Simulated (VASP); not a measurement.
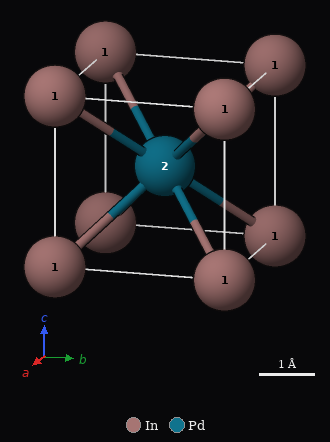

Figure 1. The input geometry (ball-and-stick view of the cell of the calculation, seen slightly off an axis; atoms are numbered from 1 in the order of the input).

Single-point calculation, with input and output: InPd

System: InPd (Pm-3m, 2 atoms in the cell).
Method: Kohn-Sham DFT of a periodic cell, r2SCAN, VASP PAW PBE potentials, recommended, no spin polarisation (VASP 6.6.1).

The structure derives from a Materials Project entry. It belongs to a series of runs on one base structure; here: grid = ENCUT=400 k=7x7x7 ISMEAR=0 SIGMA=0.15 PREC=Accurate EDIFF=1e-06 LREAL=False ADDGRID=False LASPH=True.

**INCAR**
```
  PREC = Accurate
  ENCUT = 400
  EDIFF = 1E-6
  ISMEAR = 0
  SIGMA = 0.15
  LREAL = F
  LASPH = T
  NELM = 100
  ALGO = Normal
  ISIF = 2
  LWAVE = F
  LCHARG = F
  METAGGA = R2SCAN
  LMIXTAU = T
  ADDGRID = F
```

**KPOINTS**
```
regular mesh
0
Gamma
  7 7 7
```

**POSCAR**
```
InPd
1.0
    3.2718847800      0.0000000000      0.0000000000
    0.0000000000      3.2718847800      0.0000000000
    0.0000000000      0.0000000000      3.2718847800
In Pd
1 1
Direct
    0.0000000000      0.0000000000      0.0000000000
    0.5000000000      0.5000000000      0.5000000000
```

Launch command:
```bash
cat potpaw_PBE.64/In_d/POTCAR potpaw_PBE.64/Pd/POTCAR > POTCAR
mpirun -np 1 vasp_std > vasp.out
```

**OSZICAR**
```
N       E                     dE             d eps       ncg     rms          rms(c)
DAV:   1     0.102398407724E+03    0.10240E+03   -0.10008E+04   607   0.167E+03
DAV:   2    -0.454701319292E+02   -0.14787E+03   -0.14445E+03   642   0.366E+02
DAV:   3    -0.519807481292E+02   -0.65106E+01   -0.64944E+01   740   0.848E+01
DAV:   4    -0.521142426631E+02   -0.13349E+00   -0.13344E+00   794   0.111E+01
DAV:   5    -0.521189646307E+02   -0.47220E-02   -0.47219E-02   880   0.188E+00    0.867E+00
DAV:   6    -0.467447868274E+02    0.53742E+01   -0.49117E+00   635   0.361E+01    0.393E+00
DAV:   7    -0.466224738603E+02    0.12231E+00   -0.52405E-01   649   0.935E+00    0.252E+00
DAV:   8    -0.466463911578E+02   -0.23917E-01   -0.14840E-01   684   0.334E+00    0.139E+00
DAV:   9    -0.466438250479E+02    0.25661E-02   -0.91864E-02   649   0.349E+00    0.312E-01
DAV:  10    -0.466585825194E+02   -0.14757E-01   -0.30952E-02   670   0.217E+00    0.217E-01
DAV:  11    -0.466573356838E+02    0.12468E-02   -0.65328E-03   628   0.874E-01    0.227E-01
DAV:  12    -0.466594602248E+02   -0.21245E-02   -0.12259E-03   740   0.351E-01    0.978E-02
DAV:  13    -0.466596610166E+02   -0.20079E-03   -0.31528E-04   677   0.195E-01    0.560E-02
DAV:  14    -0.466594673288E+02    0.19369E-03   -0.18313E-04   663   0.160E-01    0.108E-01
DAV:  15    -0.466599187331E+02   -0.45140E-03   -0.48375E-04   635   0.248E-01    0.251E-02
DAV:  16    -0.466599195349E+02   -0.80172E-06   -0.97747E-06   753   0.276E-02
   1 F= -.46659920E+02 E0= -.46655296E+02  d E =-.924632E-02
```

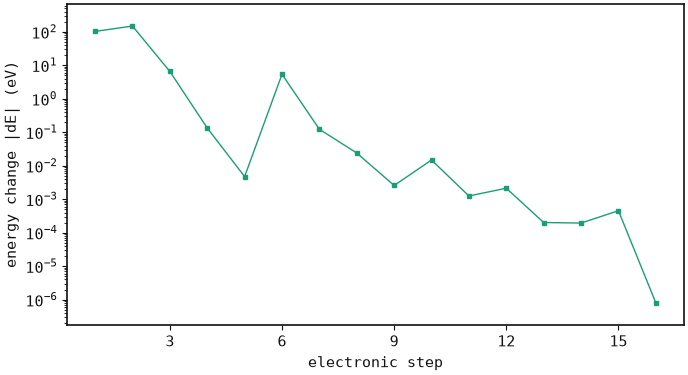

Figure 2. Convergence of the self-consistent field: energy change |dE| against the electronic step. It takes 16 electronic steps. The density is held fixed in the first few steps, and dE rises again when its update begins.

**Parts of OUTCAR**
```
PREC = Accurate
   ENCUT = 400
   EDIFF = 1E-6
   ISMEAR = 0
   LREAL = F
   LASPH = T
   NELM = 100
   ISIF = 2
   METAGGA = R2SCAN

 Found     20 irreducible k-points:

 Following reciprocal coordinates:
            Coordinates               Weight
  0.000000  0.000000  0.000000      1.000000
  0.142857  0.000000  0.000000      6.000000
  0.285714  0.000000  0.000000      6.000000
  0.428571  0.000000  0.000000      6.000000
  0.142857  0.142857  0.000000     12.000000
  0.285714  0.142857  0.000000     24.000000
   k-points           NKPTS =     20   k-points in BZ     NKDIM =     20   number of bands    NBANDS=     15
   number of dos      NEDOS =    301   number of ions     NIONS =      2
   total plane-waves  NPLWV =  13824
   dimension x,y,z NGX =    24 NGY =   24 NGZ =   24
   dimension x,y,z NGXF=    48 NGYF=   48 NGZF=   48
   ions per type =               1   1
   NGX,Y,Z   is equivalent  to a cutoff of  12.19, 12.19, 12.19 a.u.
   NGXF,Y,Z  is equivalent  to a cutoff of  24.39, 24.39, 24.39 a.u.
 SYSTEM =  unknown system
   PREC   = accura    normal or accurate (medium, high low for compatibility)
   ISTART =      0    job   : 0-new  1-cont  2-samecut
   ICHARG =      2    charge: 1-file 2-atom 10-const
   ISPIN  =      1    spin polarized calculation?
   LNONCOLLINEAR =      F non collinear calculations
   LSORBIT =      F    spin-orbit coupling
   LASPH  =      T    aspherical Exc in radial PAW
   ENCUT  =  400.0 eV  29.40 Ry    5.42 a.u.   5.34  5.34  5.34*2*pi/ulx,y,z
   NELM   =    100;   NELMIN=  2; NELMDL= -5     # of ELM steps
   EDIFF  = 0.1E-05   stopping-criterion for ELM
   LREAL  =      F    real-space projection
   EDIFFG = 0.1E-04   stopping-criterion for IOM
   NSW    =      0    number of steps for IOM
   IBRION =     -1    ionic relax: 0-MD 1-quasi-New 2-CG
   NFREE  =      0    steps in history (QN), initial steepest desc. (CG)
   ISIF   =      2    stress and relaxation
   ISYM   =      2    0-nonsym 1-usesym 2-fastsym
   POTIM  = 0.5000    time-step for ionic-motion
   TEBEG  =    0.0;   TEEND  =   0.0 temperature during run
   PSTRESS=    0.0 pullay stress
   NELECT =      23.0000    total number of electrons
   NUPDOWN=      -1.0000    fix difference up-down
   EMIN   =  10.00;   EMAX   =-10.00  energy-range for DOS
   EFERMI =   0.00;   METHOD = LEGACY
   ISMEAR =     0;   SIGMA  =   0.15  broadening in eV -4-tet -1-fermi 0-gaus
   EFERMI_NEDOS =   21; number of points for ismear=-14 and -15
   IALGO  =     38    algorithm
   IMIX   =      4    mixing-type and parameters
     AMIX     =   0.40;   BMIX     =  1.00
     AMIX_MAG =   1.60;   BMIX_MAG =  1.00
  volume/ion in A,a.u.               =      17.51       118.18
  Fermi-wavevector in a.u.,A,eV,Ry     =   1.422938  2.688964 27.548447  2.024754
  Thomas-Fermi vector in A             =   2.543589
   LORBIT       =      0    0 simple, 1 ext, 2 COOP (PROOUT), +10 PAW based schemes
   METAGGA = R2SCAN    functional components
   LHFCALC =     F    Hartree Fock is set to
   AEXX    =    0.0000 exact exchange contribution
   IVDW    =     0    specifies the selected vdW correction
   LEPSILON=     F    determine dielectric tensor
   LRPA    =     F    only Hartree local field effects (RPA)
 non-spin polarized calculation
 Gauss-broadening in eV      SIGMA  =   0.15
  energy-cutoff  :      400.00
  volume of cell :       35.03
 maximum number of plane-waves:       651
 NGX is ok and might be reduce to    24
   NGX = 11   NGY = 11   NGZ = 11

 number of electron      22.9999997 magnetization

 Free energy of the ion-electron system (eV)
  ---------------------------------------------------
  ext. energy  EPLUGINS =         0.00000000
  ---------------------------------------------------
  free energy    TOTEN  =       -46.65991953 eV

  energy without entropy =      -46.65067321  energy(sigma->0) =      -46.65529637

 E-fermi :  10.6686     XC(G=0): -13.2475     alpha+bet :-16.6804

 val. band max:       10.4137987986   @ k =   0.2857   0.0000   0.0000
 cond. band min:      10.7172428028   @ k =   0.4286   0.2857   0.2857
 fundamental gap:      0.3034440042
 Fermi energy:        10.6686229999

 k-point     1 :       0.0000    0.0000    0.0000
  band No.  band energies     occupation
      1      -5.1595      2.00000
      2      -5.1595      2.00000
      3      -4.7345      2.00000
      4      -4.7345      2.00000
      5      -4.7345      2.00000
      6      -0.0481      2.00000
      7       6.3989      2.00000
      8       6.3989      2.00000
      9       8.0199      2.00000
     10       8.0199      2.00000
     11       8.0199      2.00000
     12      14.9151      0.00000
     13      14.9151      0.00000
     14      14.9151      0.00000
     15      20.5231      0.00000

 k-point     2 :       0.1429    0.0000    0.0000
  band No.  band energies     occupation
      1      -5.1480      2.00000
      2      -5.0903      2.00000
      3      -4.7556      2.00000
      4      -4.7556      2.00000
      5      -4.7283      2.00000
      6       0.2908      2.00000
      7       6.4041      2.00000
      8       6.4413      2.00000
      9       7.7880      2.00000
     10       7.7880      2.00000
     11       8.0060      2.00000
     12      12.9833      0.00000
     13      15.5691      0.00000
     14      15.5691      0.00000
     15      20.8555      0.00000

 k-point     3 :       0.2857    0.0000    0.0000
  band No.  band energies     occupation
      1      -5.1221      2.00000
      2      -4.9357      2.00000
      3      -4.8025      2.00000
      4      -4.8025      2.00000
      5      -4.7143      2.00000
      6       1.2958      2.00000
      7       6.2290      2.00000
      8       6.4163      2.00000
      9       7.3448      2.00000
     10       7.3448      2.00000
     11       7.9750      2.00000
     12      10.4138      1.98372
     13      17.2702      0.00000
     14      17.2702      0.00000
     15      20.8913      0.00000

 k-point     4 :       0.4286    0.0000    0.0000
  band No.  band energies     occupation
      1      -5.1012      2.00000
      2      -4.8398      2.00000
      3      -4.8398      2.00000
      4      -4.8126      2.00000
      5      -4.7030      2.00000
      6       2.8875      2.00000
      7       4.8944      2.00000
      8       6.4263      2.00000
      9       7.0428      2.00000
     10       7.0428      2.00000
     11       7.9501      2.00000
     12       9.3110      2.00000
     13      19.5915      0.00000
     14      19.5915      0.00000
     15      20.6381      0.00000

 k-point     5 :       0.1429    0.1429    0.0000
  band No.  band energies     occupation
      1      -5.1104      2.00000
      2      -5.0480      2.00000
      3      -4.7829      2.00000
      4      -4.7615      2.00000
      5      -4.7421      2.00000
      6       0.6245      2.00000
      7       6.4303      2.00000
      8       6.5053      2.00000
      9       7.5401      2.00000
     10       7.6892      2.00000
     11       7.9287      2.00000
     12      13.4335      0.00000
     13      13.6241      0.00000
     14      16.1433      0.00000
     15      20.9959      0.00000

 k-point     6 :       0.2857    0.1429    0.0000
  band No.  band energies     occupation
      1      -5.0782      2.00000
      2      -4.9012      2.00000
      3      -4.8430      2.00000
      4      -4.8066      2.00000
      5      -4.7412      2.00000
      6       1.6038      2.00000
      7       6.2559      2.00000
      8       6.5404      2.00000
      9       7.2115      2.00000
     10       7.3802      2.00000
     11       7.8863      2.00000
     12      10.7825      0.28318
     13      14.9064      0.00000
     14      17.6764      0.00000
     15      20.7254      0.00000

 [... further k-points ...]

------------------------ aborting loop because EDIFF is reached ----------------------------------------

  FORCE on cell =-STRESS in cart. coord.  units (eV):
  Direction    XX          YY          ZZ          XY          YZ          ZX
  --------------------------------------------------------------------------------------
  -------------------------------------------------------------------------------------
  Total       -0.0346306     -0.0346306     -0.0346306     -0.0000000     -0.0000000      0.0000000
  in kB       -1.5840773     -1.5840773     -1.5840773     -0.0000000     -0.0000000      0.0000000
  external PRESSURE =      -1.5840773 kB  Pullay stress =       0.0000000 kB

 VOLUME and BASIS-vectors are now :
 -----------------------------------------------------------------------------
  energy-cutoff  :      400.00
  volume of cell :       35.03
      direct lattice vectors                 reciprocal lattice vectors
     3.271884780  0.000000000  0.000000000     0.305634234  0.000000000  0.000000000
     0.000000000  3.271884780  0.000000000     0.000000000  0.305634234  0.000000000
     0.000000000  0.000000000  3.271884780     0.000000000  0.000000000  0.305634234

 POSITION                                       TOTAL-FORCE (eV/Angst)
 -----------------------------------------------------------------------------------
      0.00000      0.00000      0.00000         0.000000      0.000000      0.000000
      1.63594      1.63594      1.63594         0.000000      0.000000      0.000000
 -----------------------------------------------------------------------------------
    total drift:                                0.000000      0.000000     -0.000000

  FREE ENERGIE OF THE ION-ELECTRON SYSTEM (eV)
  ---------------------------------------------------
  free  energy   TOTEN  =       -46.6599195349 eV

  energy  without entropy=      -46.6506732104  energy(sigma->0) =      -46.65529637
```

**CONTCAR**
```
InPd
   1.00000000000000
     3.2718847800000002    0.0000000000000000    0.0000000000000000
     0.0000000000000000    3.2718847800000002    0.0000000000000000
     0.0000000000000000    0.0000000000000000    3.2718847800000002
  In              Pd
     1     1
Direct
     0.0000000000000000    0.0000000000000000    0.0000000000000000
     0.5000000000000000    0.5000000000000000    0.5000000000000000

  0.00000000E+00  0.00000000E+00  0.00000000E+00
  0.00000000E+00  0.00000000E+00  0.00000000E+00
```

**Results in brief**

| quantity | value |
| --- | --- |
| outcome | converged |
| space group (tolerance 0.01 Å) | Pm-3m (221) |
| electrons treated | 23 |
| free energy | −46.6599 eV |
| Fermi energy | 10.669 eV |
| gap on the k-point mesh | none (metallic) |
| pressure | −0.16 GPa |
| largest force (length of the vector) | under 0.001 eV/Å |
| hardware | 1 thread of Intel Xeon (Granite Rapids), 128 GiB of memory available, shared host |
| wall time | 15 s |
| peak memory | 0.14 GiB |

**Remarks**

Settings chosen away from the usual ones: grid = ENCUT=400 k=7x7x7 ISMEAR=0 SIGMA=0.15 PREC=Accurate EDIFF=1e-06 LREAL=False ADDGRID=False LASPH=True. The settings depart from the standard set-up of this series, which can bear on the numbers.
